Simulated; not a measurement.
**C₇H₈: one molecule under many settings**

How do the results and run time of C₇H₈ respond when the settings are drawn wide?

Method: the settings change from run to run; program: unnamed code, Gaussian basis.

**1. The relaxed structure**

An earlier PBE0-D4 in a triple-zeta def2 set relaxation fixed the geometry.

15 atoms, charge 0, spin multiplicity 1.

Atoms are counted from 1 here; the program's logs count them from 0.

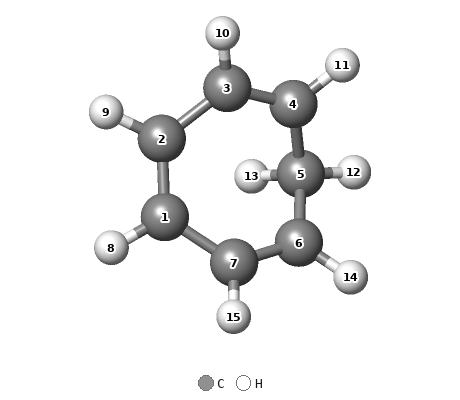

The geometry (carbon grey, hydrogen white); atoms are numbered from 1 in the order of the file.

**2. SVWN5/def2-TZVP**

Options: atoms shaken by 0.15 Å.

in.yaml

```yaml
crystal:
  periodic: [false, false, false]
  atoms:
    - {symbol: C, position_ang: [-0.683809, -0.198268, 1.486420]}
    - {symbol: C, position_ang: [0.217730, -0.353485, 1.755847]}
    - {symbol: C, position_ang: [1.356279, -0.636629, 0.579254]}
    - {symbol: C, position_ang: [1.204612, -0.027917, -0.700081]}
    - {symbol: C, position_ang: [0.426002, 1.014409, -1.049069]}
    - {symbol: C, position_ang: [-1.104981, 0.125761, -1.271310]}
    - {symbol: C, position_ang: [-1.458562, -0.001644, 0.065627]}
    - {symbol: H, position_ang: [-1.235843, 0.036480, 2.415608]}
    - {symbol: H, position_ang: [0.963572, -0.712342, 2.653049]}
    - {symbol: H, position_ang: [2.187043, -1.505377, 0.505372]}
    - {symbol: H, position_ang: [2.103479, -0.566753, -1.755523]}
    - {symbol: H, position_ang: [0.592256, 1.383018, -2.018539]}
    - {symbol: H, position_ang: [0.521872, 1.630308, -0.504964]}
    - {symbol: H, position_ang: [-1.428749, 0.304997, -1.880919]}
    - {symbol: H, position_ang: [-2.600938, 0.175711, 0.555751]}
basis:
  gaussian: {orbitals: def2-TZVP}
hamiltonian: {xc: {name: SVWN5}}
```

Started as:

```
> dft run in.yaml --threads 2 --pin off --events-out ev --progress --plain --max-ram 32768MiB --backend cpu
```

The log of the run:

```text
Functional definition: SVWN5
  name "SVWN5"
  cite "Dirac, Proc. Camb. Phil. Soc. 26, 376 (1930) doi:10.1017/S0305004100016108"
  cite "Slater, Phys. Rev. 81, 385 (1951) doi:10.1103/PhysRev.81.385"
  cite "Vosko, Wilk & Nusair, Can. J. Phys. 58, 1200 (1980) doi:10.1139/p80-159"
  exchange = slater_x
  correlation = vwn5_c
1612 factors; their error is unknown
mean field evaluation 1: about -7266.1124 eV, gradient 1.2e2 eV
mean field evaluation 2: about -7168.5937 eV, gradient 2.2e2 eV
mean field evaluation 4: about -7297.0428 eV, gradient 2.8e1 eV
mean field evaluation 8: about -7299.0575 eV, gradient 1.1e0 eV
mean field evaluation 16: about -7299.0116 eV, gradient 3.7e-3 eV
mean field -7299.01155118 eV, -268.2337270582 hartree, gradient 6.5e-5 eV, S^2 0.000000; 0 other end points of the search recorded, 0 dependent functions left out
reference -7299.01159567 eV, -268.2337286930 hartree; 25, 25 occupied and 240, 240 virtual orbitals, 1612 factors
Total energy: -7299.01159567 eV, -268.2337286930 hartree
```

Run time: 2.5 s. Hardware: 2 threads of AMD EPYC 7R13, shared host; peak memory 0.39 GiB.

**3. BHLYP/def2-SVPD**

This run has D4 dispersion, relativity set to scalar, high accuracy.

in.yaml

```yaml
crystal:
  periodic: [false, false, false]
  atoms:
    - {symbol: C, position_ang: [-0.835197, -0.078972, 1.392545]}
    - {symbol: C, position_ang: [0.472553, -0.428561, 1.495373]}
    - {symbol: C, position_ang: [1.333742, -0.768469, 0.397361]}
    - {symbol: C, position_ang: [1.245584, -0.250035, -0.838597]}
    - {symbol: C, position_ang: [0.327974, 0.892107, -1.137989]}
    - {symbol: C, position_ang: [-1.067834, 0.368684, -1.020454]}
    - {symbol: C, position_ang: [-1.580755, 0.010867, 0.168265]}
    - {symbol: H, position_ang: [-1.400966, 0.003716, 2.316422]}
    - {symbol: H, position_ang: [0.863107, -0.601104, 2.494463]}
    - {symbol: H, position_ang: [2.094284, -1.520155, 0.591487]}
    - {symbol: H, position_ang: [1.859865, -0.655013, -1.636927]}
    - {symbol: H, position_ang: [0.516286, 1.304881, -2.128944]}
    - {symbol: H, position_ang: [0.482423, 1.687257, -0.397904]}
    - {symbol: H, position_ang: [-1.678178, 0.291339, -1.914985]}
    - {symbol: H, position_ang: [-2.632888, -0.256532, 0.219875]}
basis:
  gaussian: {orbitals: def2-SVPD}
hamiltonian: {xc: {name: BHLYP}, dispersion: d4, pseudopotentials: {relativity: scalar}}
accuracy: high
```

Same command.

The log of the run:

```text
Functional definition: BHLYP
  name "BHLYP"
  cite "Becke, J. Chem. Phys. 98, 1372 (1993) doi:10.1063/1.464304"
  cite "Becke, Phys. Rev. A 38, 3098 (1988) doi:10.1103/PhysRevA.38.3098"
  cite "Lee, Yang & Parr, Phys. Rev. B 37, 785 (1988) doi:10.1103/PhysRevB.37.785"
  parameter a = 0.5
  exchange = (1 - a)*b88_x + a*exact_x
  correlation = lyp_c
4140 factors; integrals over basis functions are off by at most 3.1e-9 eV
mean field evaluation 1: about -7375.0124 eV, gradient 4.5e1 eV
mean field evaluation 2: about -7376.6445 eV, gradient 3.9e1 eV
mean field evaluation 4: about -7380.4493 eV, gradient 7.2e-1 eV
mean field evaluation 8: about -7380.9746 eV, gradient 1.5e-1 eV
mean field evaluation 16: about -7380.9746 eV, gradient 8.8e-5 eV
mean field -7380.97464348 eV, -271.2458151435 hartree, gradient 7.5e-8 eV, S^2 0.000000; 0 other end points of the search recorded, 0 dependent functions left out
reference -7380.97467809 eV, -271.2458164156 hartree; 25, 25 occupied and 179, 179 virtual orbitals, 4140 factors
Total energy: -7381.42824354 eV, -271.2624846383 hartree
Relativity: scalar
```

It took 21 s on 2 threads of AMD EPYC 7R13, shared host; peak memory 1.4 GiB.

**4. PBEsol/6-31G**

Changes to in.yaml since step 3:

```diff
@@ -19,4 +19,4 @@
 basis:
-  gaussian: {orbitals: def2-SVPD}
-hamiltonian: {xc: {name: BHLYP}, dispersion: d4, pseudopotentials: {relativity: scalar}}
-accuracy: high
+  gaussian: {orbitals: 6-31G}
+hamiltonian: {xc: {name: PBEsol}}
+output: {forces: true}
```

Launched as before.

The log of the run (excerpt; [...] marks lines left out):

```text
Functional definition: PBEsol
  name "PBEsol"
  cite "Perdew et al., Phys. Rev. Lett. 100, 136406 (2008) doi:10.1103/PhysRevLett.100.136406"
  cite "Perdew, Burke & Ernzerhof, Phys. Rev. Lett. 77, 3865 (1996) doi:10.1103/PhysRevLett.77.3865"
  parent pbesol
[...]
1145 factors; integrals over basis functions are off by at most 2.2e-4 eV
[...]
mean field -7344.63585379 eV, -269.9103892538 hartree, gradient 7.7e-5 eV, S^2 0.000000; 0 other end points of the search recorded, 0 dependent functions left out
[...]
reference -7344.63587806 eV, -269.9103901457 hartree; 25, 25 occupied and 54, 54 virtual orbitals, 1145 factors
Total energy: -7344.63587806 eV, -269.9103901457 hartree
Atom 0 at    -0.835197    -0.078972     1.392545 Å, force    -0.654089     0.200113    -0.124717 eV/Å
Atom 1 at     0.472553    -0.428561     1.495373 Å, force     0.677351    -0.155126    -0.020445 eV/Å
[...]
Atom 5 at    -1.067834     0.368684    -1.020454 Å, force     0.253897     0.180822    -0.621055 eV/Å
Atom 6 at    -1.580755     0.010867     0.168265 Å, force    -0.205111    -0.132624     0.691830 eV/Å
Atom 7 at    -1.400966     0.003716     2.316422 Å, force    -0.272925     0.043350     0.394309 eV/Å
Atom 8 at     0.863107    -0.601104     2.494463 Å, force     0.197449    -0.083472     0.430955 eV/Å
Atom 9 at     2.094284    -1.520155     0.591487 Å, force     0.338588    -0.321637     0.109138 eV/Å
Atom 10 at     1.859865    -0.655013    -1.636927 Å, force     0.241125    -0.160798    -0.385342 eV/Å
Atom 11 at     0.516286     1.304881    -2.128944 Å, force     0.089578     0.214566    -0.409855 eV/Å
Atom 12 at     0.482423     1.687257    -0.397904 Å, force     0.073561     0.369473     0.324349 eV/Å
Atom 13 at    -1.678178     0.291339    -1.914985 Å, force    -0.229732    -0.035110    -0.422235 eV/Å
Atom 14 at    -2.632888    -0.256532     0.219875 Å, force    -0.465475    -0.105672     0.045961 eV/Å
Dipole moment:    -0.001084    -0.022523    -0.062362 e Å
```

Wall time 2 s (2 threads of AMD EPYC 7R13, shared host).

Largest force 0.734 eV/Å, dipole 0.32 D.

**5. B2GP-PLYP/ANO-RCC-VTZP**

Options: charge -1, multiplicity 2, a grid of angular degree 47.

Changes to in.yaml since step 4:

```diff
@@ -19,4 +19,6 @@
 basis:
-  gaussian: {orbitals: 6-31G}
-hamiltonian: {xc: {name: PBEsol}}
+  gaussian: {orbitals: ANO-RCC-VTZP, final_grid: {core_spheres: 20, valence_spheres: 16, degree: 47}}
+total_charge: -1
+magnetization: {spin_polarized: true, initial_magnetization: 1}
+hamiltonian: {xc: {name: B2GP-PLYP}}
 output: {forces: true}
```

Started as:

```
> dft run in.yaml --threads 2 --pin off --events-out ev --progress --plain --max-ram 32768MiB --backend cuda --devices 0, --max-vram 18GiB
```

The log of the run (excerpt; [...] marks lines left out):

```text
Functional definition: B2GP-PLYP
  name "B2GP-PLYP"
  cite "Karton, Tarnopolsky, Lamère, Schatz & Martin, J. Phys. Chem. A 112, 12868 (2008) doi:10.1021/jp801805p"
  cite "Becke, Phys. Rev. A 38, 3098 (1988) doi:10.1103/PhysRevA.38.3098"
  cite "Lee, Yang & Parr, Phys. Rev. B 37, 785 (1988) doi:10.1103/PhysRevB.37.785"
[...]
1847 factors; integrals over basis functions are off by at most 1.1e-3 eV
[...]
mean field -7371.65146454 eV, -270.9031946371 hartree, gradient 2.0e-6 eV, S^2 0.750198; 14 other end points of the search recorded, 0 dependent functions left out
7 core orbitals not correlated: weight in the atoms' cores, before any rotation towards them, 1.000 or more for the frozen orbitals, at most 0.000 for the correlated occupied ones
reference -7371.65157918 eV, -270.9031988501 hartree; 19, 18 occupied and 296, 297 virtual orbitals, 1847 factors
[...]
Atom 5 at    -1.067834     0.368684    -1.020454 Å, force    -0.102656     0.049448    -0.190494 eV/Å
Atom 6 at    -1.580755     0.010867     0.168265 Å, force    -0.136177    -0.025806     0.095005 eV/Å
Atom 7 at    -1.400966     0.003716     2.316422 Å, force     0.045460    -0.026663    -0.067623 eV/Å
Atom 8 at     0.863107    -0.601104     2.494463 Å, force    -0.042441    -0.004510    -0.074952 eV/Å
Atom 9 at     2.094284    -1.520155     0.591487 Å, force    -0.053060     0.050776    -0.001009 eV/Å
Atom 10 at     1.859865    -0.655013    -1.636927 Å, force    -0.062463     0.048496     0.080388 eV/Å
Atom 11 at     0.516286     1.304881    -2.128944 Å, force     0.006012     0.008995    -0.047028 eV/Å
Atom 12 at     0.482423     1.687257    -0.397904 Å, force    -0.027692    -0.143214    -0.131281 eV/Å
Atom 13 at    -1.678178     0.291339    -1.914985 Å, force     0.066124     0.013727     0.090515 eV/Å
Atom 14 at    -2.632888    -0.256532     0.219875 Å, force     0.070778     0.018950     0.008726 eV/Å
Dipole moment:     0.106208     0.311678    -0.293265 e Å
```

Run time: 38 s. Hardware: 1 × H100 (card shared with other runs) with 2 threads of AMD EPYC 7R13, shared host; peak host memory 2.5 GiB.

Largest force 0.222 eV/Å, ⟨S²⟩ 0.750.

**6. r2SCAN50/def2-SVPD**

Options: charge +1, multiplicity 2, atoms shaken by 0.08 Å, D3(BJ) dispersion.

in.yaml

```yaml
crystal:
  periodic: [false, false, false]
  atoms:
    - {symbol: C, position_ang: [-0.764241, -0.026924, 1.406420]}
    - {symbol: C, position_ang: [0.597619, -0.337284, 1.567245]}
    - {symbol: C, position_ang: [1.286019, -0.841245, 0.428366]}
    - {symbol: C, position_ang: [1.326406, -0.307091, -0.866289]}
    - {symbol: C, position_ang: [0.278326, 0.857016, -1.244859]}
    - {symbol: C, position_ang: [-1.106328, 0.573565, -0.916412]}
    - {symbol: C, position_ang: [-1.495563, 0.064182, 0.110365]}
    - {symbol: H, position_ang: [-1.417866, -0.042302, 2.310178]}
    - {symbol: H, position_ang: [0.857138, -0.482689, 2.401665]}
    - {symbol: H, position_ang: [2.252523, -1.406456, 0.546708]}
    - {symbol: H, position_ang: [1.934728, -0.568547, -1.643679]}
    - {symbol: H, position_ang: [0.580149, 1.285824, -2.235475]}
    - {symbol: H, position_ang: [0.387169, 1.709120, -0.346785]}
    - {symbol: H, position_ang: [-1.621683, 0.270436, -1.864258]}
    - {symbol: H, position_ang: [-2.708384, -0.314924, 0.314201]}
basis:
  gaussian: {orbitals: def2-SVPD}
total_charge: 1
magnetization: {spin_polarized: true, initial_magnetization: 1}
hamiltonian: {xc: {name: r2SCAN50}, dispersion: d3bj}
output: {forces: true}
```

Started as:

```
> dft run in.yaml --threads 2 --pin off --events-out ev --progress --plain --max-ram 32768MiB --backend cpu
```

The log of the run (excerpt; [...] marks lines left out):

```text
Warning: the engine holds no damping parameters fitted to this dispersion correction and functional, so the run takes those fitted to r2scan50 beside the three-body term, which d3bj leaves out (hamiltonian.dispersion, under Limitations)
Functional definition: r2SCAN50
  name "r2SCAN50"
  cite "Bursch, Neugebauer, Ehlert & Grimme, J. Chem. Phys. 156, 134105 (2022) doi:10.1063/5.0086040"
  cite "Furness, Kaplan, Ning, Perdew & Sun, J. Phys. Chem. Lett. 11, 8208 (2020) doi:10.1021/acs.jpclett.0c02405"
  cite "Furness, Kaplan, Ning, Perdew & Sun, J. Phys. Chem. Lett. 11, 9248 (2020) doi:10.1021/acs.jpclett.0c03077"
  parent r2scan
[...]
2046 factors; integrals over basis functions are off by at most 9.4e-4 eV
[...]
mean field -7364.70029391 eV, -270.6477438282 hartree, gradient 4.2e-5 eV, S^2 0.811822; 2 other end points of the search recorded, 0 dependent functions left out
[...]
reference -7364.70030545 eV, -270.6477442522 hartree; 25, 24 occupied and 179, 180 virtual orbitals, 2046 factors
[...]
Atom 4 at     0.278326     0.857016    -1.244859 Å, force     3.908520     1.682145     3.103023 eV/Å
Atom 5 at    -1.106328     0.573565    -0.916412 Å, force     2.691630     0.439670   -12.320085 eV/Å
Atom 6 at    -1.495563     0.064182     0.110365 Å, force    -7.088447    -4.835716    12.857329 eV/Å
Atom 7 at    -1.417866    -0.042302     2.310178 Å, force     0.766896     0.143847    -0.695725 eV/Å
Atom 8 at     0.857138    -0.482689     2.401665 Å, force     4.508180    -2.266629    12.367092 eV/Å
Atom 9 at     2.252523    -1.406456     0.546708 Å, force    -1.450590    -0.023836     0.661657 eV/Å
Atom 10 at     1.934728    -0.568547    -1.643679 Å, force     2.082340    -1.111189    -1.616410 eV/Å
Atom 11 at     0.580149     1.285824    -2.235475 Å, force    -0.939357    -0.350692     1.030596 eV/Å
Atom 12 at     0.387169     1.709120    -0.346785 Å, force     0.942877    -1.662026    -2.548109 eV/Å
Atom 13 at    -1.621683     0.270436    -1.864258 Å, force    -0.622446     1.314635     1.017001 eV/Å
Atom 14 at    -2.708384    -0.314924     0.314201 Å, force     3.949765     1.250797    -1.070347 eV/Å
Dipole moment:     0.199929    -0.134094     0.102571 e Å
```

It took 27 s on 2 threads of AMD EPYC 7R13, shared host; peak memory 0.98 GiB.

Largest force 15.458 eV/Å, ⟨S²⟩ 0.812.

(Part 1 of 2 ends here.)
